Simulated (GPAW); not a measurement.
# SnP (I4mm): the P K absorption edge, part 3 of 3

What does one-electron theory with a core hole give for the P K edge of SnP (I4mm)?

GPAW 26.7.0; X-ray absorption from dipole matrix elements to empty bands, plane-wave PAW LDA.

So far. Step 5 (Spectrum with XCH, P atom 2): Main maxima below 24 eV (height): 3.8 eV (2.43), 12.4 eV (0.87) and 15.4 eV (0.89).  Step 5 (Spectrum with XCH, P atom 2): The total-energy difference is 2146.45 eV. One term is added: -15.84 eV, since the hole is spin-paired here and a spin-polarised one costs that much less in the free atom (computed apart). The photon energy is then 2130.61 eV.

### 8. Spectrum with XCH, P atom 2

Another set-up is tried: charge keyword to -2.

Input file xas.py:

```python
import numpy as np
from ase import Atoms
from ase.parallel import parprint, paropen
from gpaw import GPAW, PW, FermiDirac, Mixer, MixerDif, setup_paths
from gpaw.test import gen
setup_paths.insert(0, '.')
gen('P', name='fch1s', xcname='LDA', corehole=(1, 0, 1), write_xml=True)
from gpaw.mpi import world
world.barrier()

atoms = Atoms('Sn4P4',
    cell=[[3.831, -3.831, 0],
     [-3.831, -3.831, 0],
     [0, 3.831, -5.963]],
    scaled_positions=[[0, 0, 0],
     [0.75, 0.25, 0.5],
     [0.5, 0.5, 0],
     [0.25, 0.75, 0.5],
     [0.786, 0.786, 0.572],
     [0.536, 0.036, 0.072],
     [0.286, 0.286, 0.572],
     [0.036, 0.536, 0.072]],
    pbc=True)
atoms.calc = calc = GPAW(legacy_gpaw=True, mode=PW(430, force_complex_dtype=True), xc='LDA', setups={4: 'fch1s'},
    kpts={'size': (5, 5, 5), 'gamma': True}, occupations=FermiDirac(0.1),
    charge=-2, mixer=Mixer(0.1, 5, 50), maxiter=150,
    convergence={'density': 0.0001, 'eigenstates': 1e-6}, txt='scf.txt')
energy = atoms.get_potential_energy() + calc.get_reference_energy()
ef = calc.get_fermi_level()
out = dict(energy=energy, fermi=ef, forces=atoms.get_forces().tolist())
parprint(f'all-electron energy {energy:.4f} eV, Fermi level {ef:.4f} eV')
ev = np.array([[calc.get_eigenvalues(k, s) for k in range(len(calc.get_ibz_k_points()))] for s in range(calc.get_number_of_spins())])
out['homo'], out['lumo'], out['counts'] = ev[ev < ef].max(), ev[ev > ef].min(), sorted(set((ev < ef).sum((0, 2)).tolist()))
out['filled'] = (ev[:, 0] < ef).sum(1).tolist()

from ase.units import Ha
from gpaw.xas import dipole_matrix_elements
nb = int(calc.get_number_of_electrons() / 2) + 107
top, nb = nb, nb + 8 + nb // 12
nscf = calc.fixed_density(kpts={'size': (4, 4, 4), 'gamma': True}, nbands=nb,
    convergence={'bands': top, 'eigenstates': 5e-3}, maxiter=60, txt='nscf.txt')
cell = atoms.cell.array
ops = [cell.T @ U.T @ np.linalg.inv(cell.T) for U in nscf.wfs.kd.symmetry.op_scc]
E = np.arange(-6, 34, 0.1)
fwhm = np.interp(E, [4, 25], [0.9, 3.5])
Y, X, zero, highest = 0, 0, 1e9, 1e9
for spin in range(nscf.get_number_of_spins()):
    wfs = nscf.wfs
    mine = wfs.bd.get_slice()  # this rank's bands
    A = dipole_matrix_elements(wfs.setups[4])
    eps = np.zeros((wfs.kd.nibzkpts, nb))
    d = np.zeros((3, A.shape[1], wfs.kd.nibzkpts, nb), complex)
    for kpt in wfs.kpt_u:
        if kpt.s == spin and 4 in kpt.P_ani:
            eps[kpt.k, mine] = kpt.eps_n * Ha
            d[:, :, kpt.k, mine] = (kpt.weight * wfs.nspins / 2) ** 0.5 * np.inner(A, kpt.P_ani[4])
    world.sum(eps)
    world.sum(d)
    T = np.einsum('amkn,bmkn->abkn', d, d.conj()).real
    T = sum(np.einsum('ai,ijkn,bj->abkn', R, T, R) for R in ops) / len(ops)
    empty = eps > ef
    zero, highest = min(zero, eps[empty].min()), min(highest, eps[:, top - 1].min())
    lines = [(eps, T, empty)] if spin == 0 else lines + [(eps, T, empty)]
for eps, T, empty in lines:
    f = np.einsum('aakn->akn', T).reshape(3, -1)
    x = eps.ravel() - zero
    w = np.interp(x, E, fwhm) / 2.35482
    g = np.exp(-0.5 * ((E[:, None] - x) / w) ** 2) / (w * (2 * np.pi) ** 0.5)
    Y = Y + (f * empty.ravel()) @ g.T
    X = X + (f * ~empty.ravel()) @ g.T
out.update(E=E.round(2).tolist(), xas=Y.tolist(), xes=X.tolist(), zero=zero, valid=highest - zero, nk=len(eps), nb=nb)
for i in range(0, len(E), 10):
    parprint(f'{E[i]:7.2f}', *(f'{v:10.3e}' for v in Y[:, i]))
import json
with paropen('out.json', 'w') as f:
    json.dump(out, f)
```

Command:

```sh
$ OMP_NUM_THREADS=1 mpirun -n 4 gpaw python xas.py
```

Numbers of over 12 decimals in the logs are rounded to 6 here.

What it wrote:

```text
Input parameters:
  charge: -2
  convergence: {density: 0.0001,
                eigenstates: 1e-06}
  kpts: {gamma: True,
         size: (5, 5, 5)}
  maxiter: 150
  mixer: {backend: pulay,
          beta: 0.1,
          method: separate,
          nmaxold: 5,
          weight: 50}
  mode: {ecut: 430.0,
         force_complex_dtype: True,
         name: pw}
  occupations: {fixmagmom: False,
[...]
warnings.warn(
<dir> UserWarning: Using symmetrized grid: (35,35,35).

  warnings.warn('Using symmetrized grid: ({},{},{}).\n'.format(*N_c))
<dir> UserWarning: Using symmetrized grid: (35,35,35).

  warnings.warn('Using symmetrized grid: ({},{},{}).\n'.format(*N_c))
all-electron energy -706442.0336 eV, Fermi level 7.5606 eV
[...]
32.00  3.526e-06  3.526e-06  3.657e-06
  33.00  3.267e-06  3.267e-06  3.318e-06
[key lines of the parts left out:]
Converged after 16 iterations.
Dipole moment: (-0.000000, -2.843458, 14.834128) |e|*Ang
Free energy:    -46.880754
Fermi level: 7.56058
```

Wall time 56 s (4 MPI ranks of Intel Xeon Platinum 8488C (Sapphire Rapids), shared host); peak memory 0.36 GiB.

The run finished. A setting was moved off its sound value on purpose, so it serves as a test and not as the result.

The fault put into the input: the charge keyword adds two electrons for one core hole.

This run also has another mesh (4×4×4 against 6×6×6), so the 11 % r.m.s. difference can't be laid on the changed setting alone. The highest intensity below 16 eV goes from 3.8 eV (2.43) to 3.7 eV (2.59).

| E (eV) | first run | this run |
| --- | --- | --- |
| -2.0 | 0.00 | 0.00 |
| -0.5 | 0.11 | 0.09 |
| 1.0 | 0.66 | 0.66 |
| 2.5 | 2.03 | 2.20 |
| 4.0 | 2.37 | 2.29 |
| 5.5 | 1.45 | 1.30 |
| 7.0 | 0.93 | 0.81 |
| 8.5 | 0.45 | 0.47 |
| 10.0 | 0.49 | 0.52 |
| 11.5 | 0.80 | 0.85 |
| 13.0 | 0.85 | 0.81 |
| 14.5 | 0.83 | 0.91 |
| 16.0 | 0.86 | 0.80 |
| 17.5 | 0.78 | 0.78 |
| 19.0 | 0.79 | 0.80 |
| 20.5 | 0.84 | 0.86 |
| 22.0 | 0.91 | 0.93 |
| 23.5 | 1.03 | 1.05 |
| 25.0 | 1.11 | 1.10 |
| 26.5 | 1.00 | 0.99 |
| 28.0 | 0.86 | 0.84 |
| 29.5 | 0.87 | 0.88 |

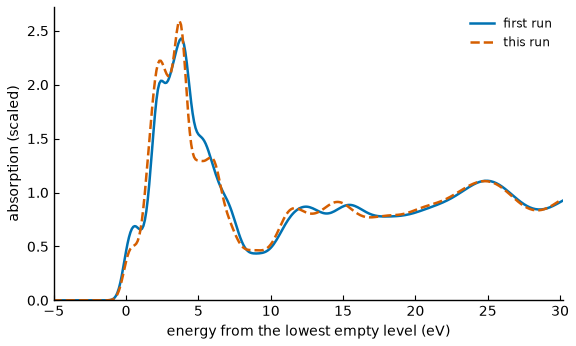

This run beside the first core-hole run.

### 9. With and without the hole

Both curves are counted from their own zero, so only the shift of weight within the empty states shows.

| E (eV) | no hole | XCH |
| --- | --- | --- |
| -2.0 | 0.00 | 0.00 |
| -1.0 | 0.00 | 0.01 |
| 0.0 | 0.42 | 0.46 |
| 1.0 | 1.16 | 0.66 |
| 2.0 | 0.64 | 1.73 |
| 3.0 | 1.47 | 2.07 |
| 4.0 | 1.82 | 2.37 |
| 5.0 | 1.99 | 1.54 |
| 6.0 | 1.71 | 1.25 |
| 7.0 | 1.36 | 0.93 |
| 8.0 | 1.11 | 0.55 |
| 9.0 | 0.69 | 0.43 |
| 10.0 | 0.55 | 0.49 |
| 11.0 | 0.60 | 0.70 |
| 12.0 | 0.73 | 0.85 |
| 13.0 | 0.81 | 0.85 |
| 14.0 | 0.80 | 0.81 |
| 15.0 | 0.78 | 0.87 |
| 16.0 | 0.81 | 0.86 |
| 17.0 | 0.79 | 0.79 |
| 18.0 | 0.76 | 0.78 |
| 19.0 | 0.73 | 0.79 |
| 20.0 | 0.71 | 0.81 |
| 21.0 | 0.72 | 0.86 |
| 22.0 | 0.77 | 0.91 |
| 23.0 | 0.84 | 0.99 |
| 24.0 | 0.93 | 1.07 |
| 25.0 | 1.01 | 1.11 |
| 26.0 | 1.03 | 1.05 |
| 27.0 | 0.98 | 0.94 |
| 28.0 | 0.89 | 0.86 |
| 29.0 | 0.82 | 0.85 |
| 30.0 | 0.83 | 0.91 |

With each curve scaled to its own mean, the area from −2 to 6 eV with the hole is 9.4 against 8.4, and the centre of weight from −1 to 20 eV moves by -0.1 eV (first and strongest maxima below 20 eV: 0.8 eV (1.20), 4.6 eV (2.07) and 13.3 eV (0.82) without the hole, 3.8 eV (2.43), 12.4 eV (0.87) and 15.4 eV (0.89) with it); the shape changes all the same, by 34 % r.m.s.

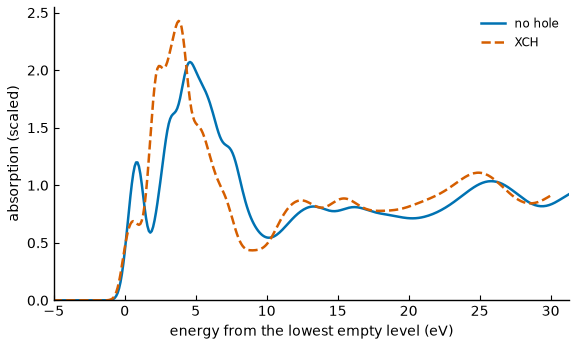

The P K edge with and without the core hole, each from its own zero; the highest intensity below 16 eV lies at 3.8 eV with the hole.

### 10. Summary of results

```json
{
 "absorber and edge": "P K, atom 2 of the ground-state input (counted from 1)",
 "surroundings": "1 Sn at 2.55 Å and 4 Sn at 2.74 Å (distorted square pyramidal, site symmetry 4mm)",
 "highest intensity below 16 eV": "3.8 eV above the zero, height 2.43",
 "photon energy of the zero, with the added terms": "2130.6 eV (raw 2146.4 eV; LDA puts this hole about 8 eV below PBE, itself good to a few eV)"
}
```

In words: The P K edge of atom 2, with 1 Sn at 2.55 Å and 4 Sn at 2.74 Å (distorted square pyramidal, site symmetry 4mm), has its highest intensity of the first 16 eV at 3.8 eV above the zero, near 2134 eV in photon energy (LDA puts this hole about 8 eV below PBE, itself good to a few eV), 2.4 times the mean level of the first 20 eV (Gaussian full width 0.9 eV up to 4 eV, rising linearly to 3.5 eV at 25 eV). With each curve scaled to its own mean, the area from −2 to 6 eV with the hole is 9.4 against 8.4, and the centre of weight from −1 to 20 eV moves by -0.1 eV (first and strongest maxima below 20 eV: 0.8 eV (1.20), 4.6 eV (2.07) and 13.3 eV (0.82) without the hole, 3.8 eV (2.43), 12.4 eV (0.87) and 15.4 eV (0.89) with it); the shape changes all the same, by 34 % r.m.s. A cell with holes 3.8 Å apart changes the curve by 24 % r.m.s. (19 % after the best shift). At the P K edge of atom 2 polarisation matters most near 2.1 eV, where the curves differ by 1.5 on this scale. The primitive cell holds an odd number of electrons, so a spin-paired run has to come out metallic; that is right for a metal, but some such compounds are magnetic or distorted insulators. The holes are only 5.4 Å apart, so the shape is probably not converged with cell size; no larger cell was run here. Lifetime broadening is put in by hand, and intensities beyond about 20 eV depend on it and on the partial waves. The structure is a published determination, not relaxed.

[Banner, clock and machine lines of the logs are left out without a mark of their own.]

[Logs are printed without paths, hosts, clocks, repeated set-up lines and the standing remarks that a program may print on its own settings, such as how far it seeks lower states.]

[Hosts, paths, dates, database ids (printed as entryN), source tags and the programs' standing remarks are cut or masked in the printed files.]

[Lists of maxima count a maximum above −3 eV only where it reaches 4 % of the highest in the window and stands out from its surroundings by 2 % of it (1.5 % where it reaches 55 %); shoulders and weaker maxima are passed over, and of the rest the first, up to two pre-edge ones and the few strongest are named.]
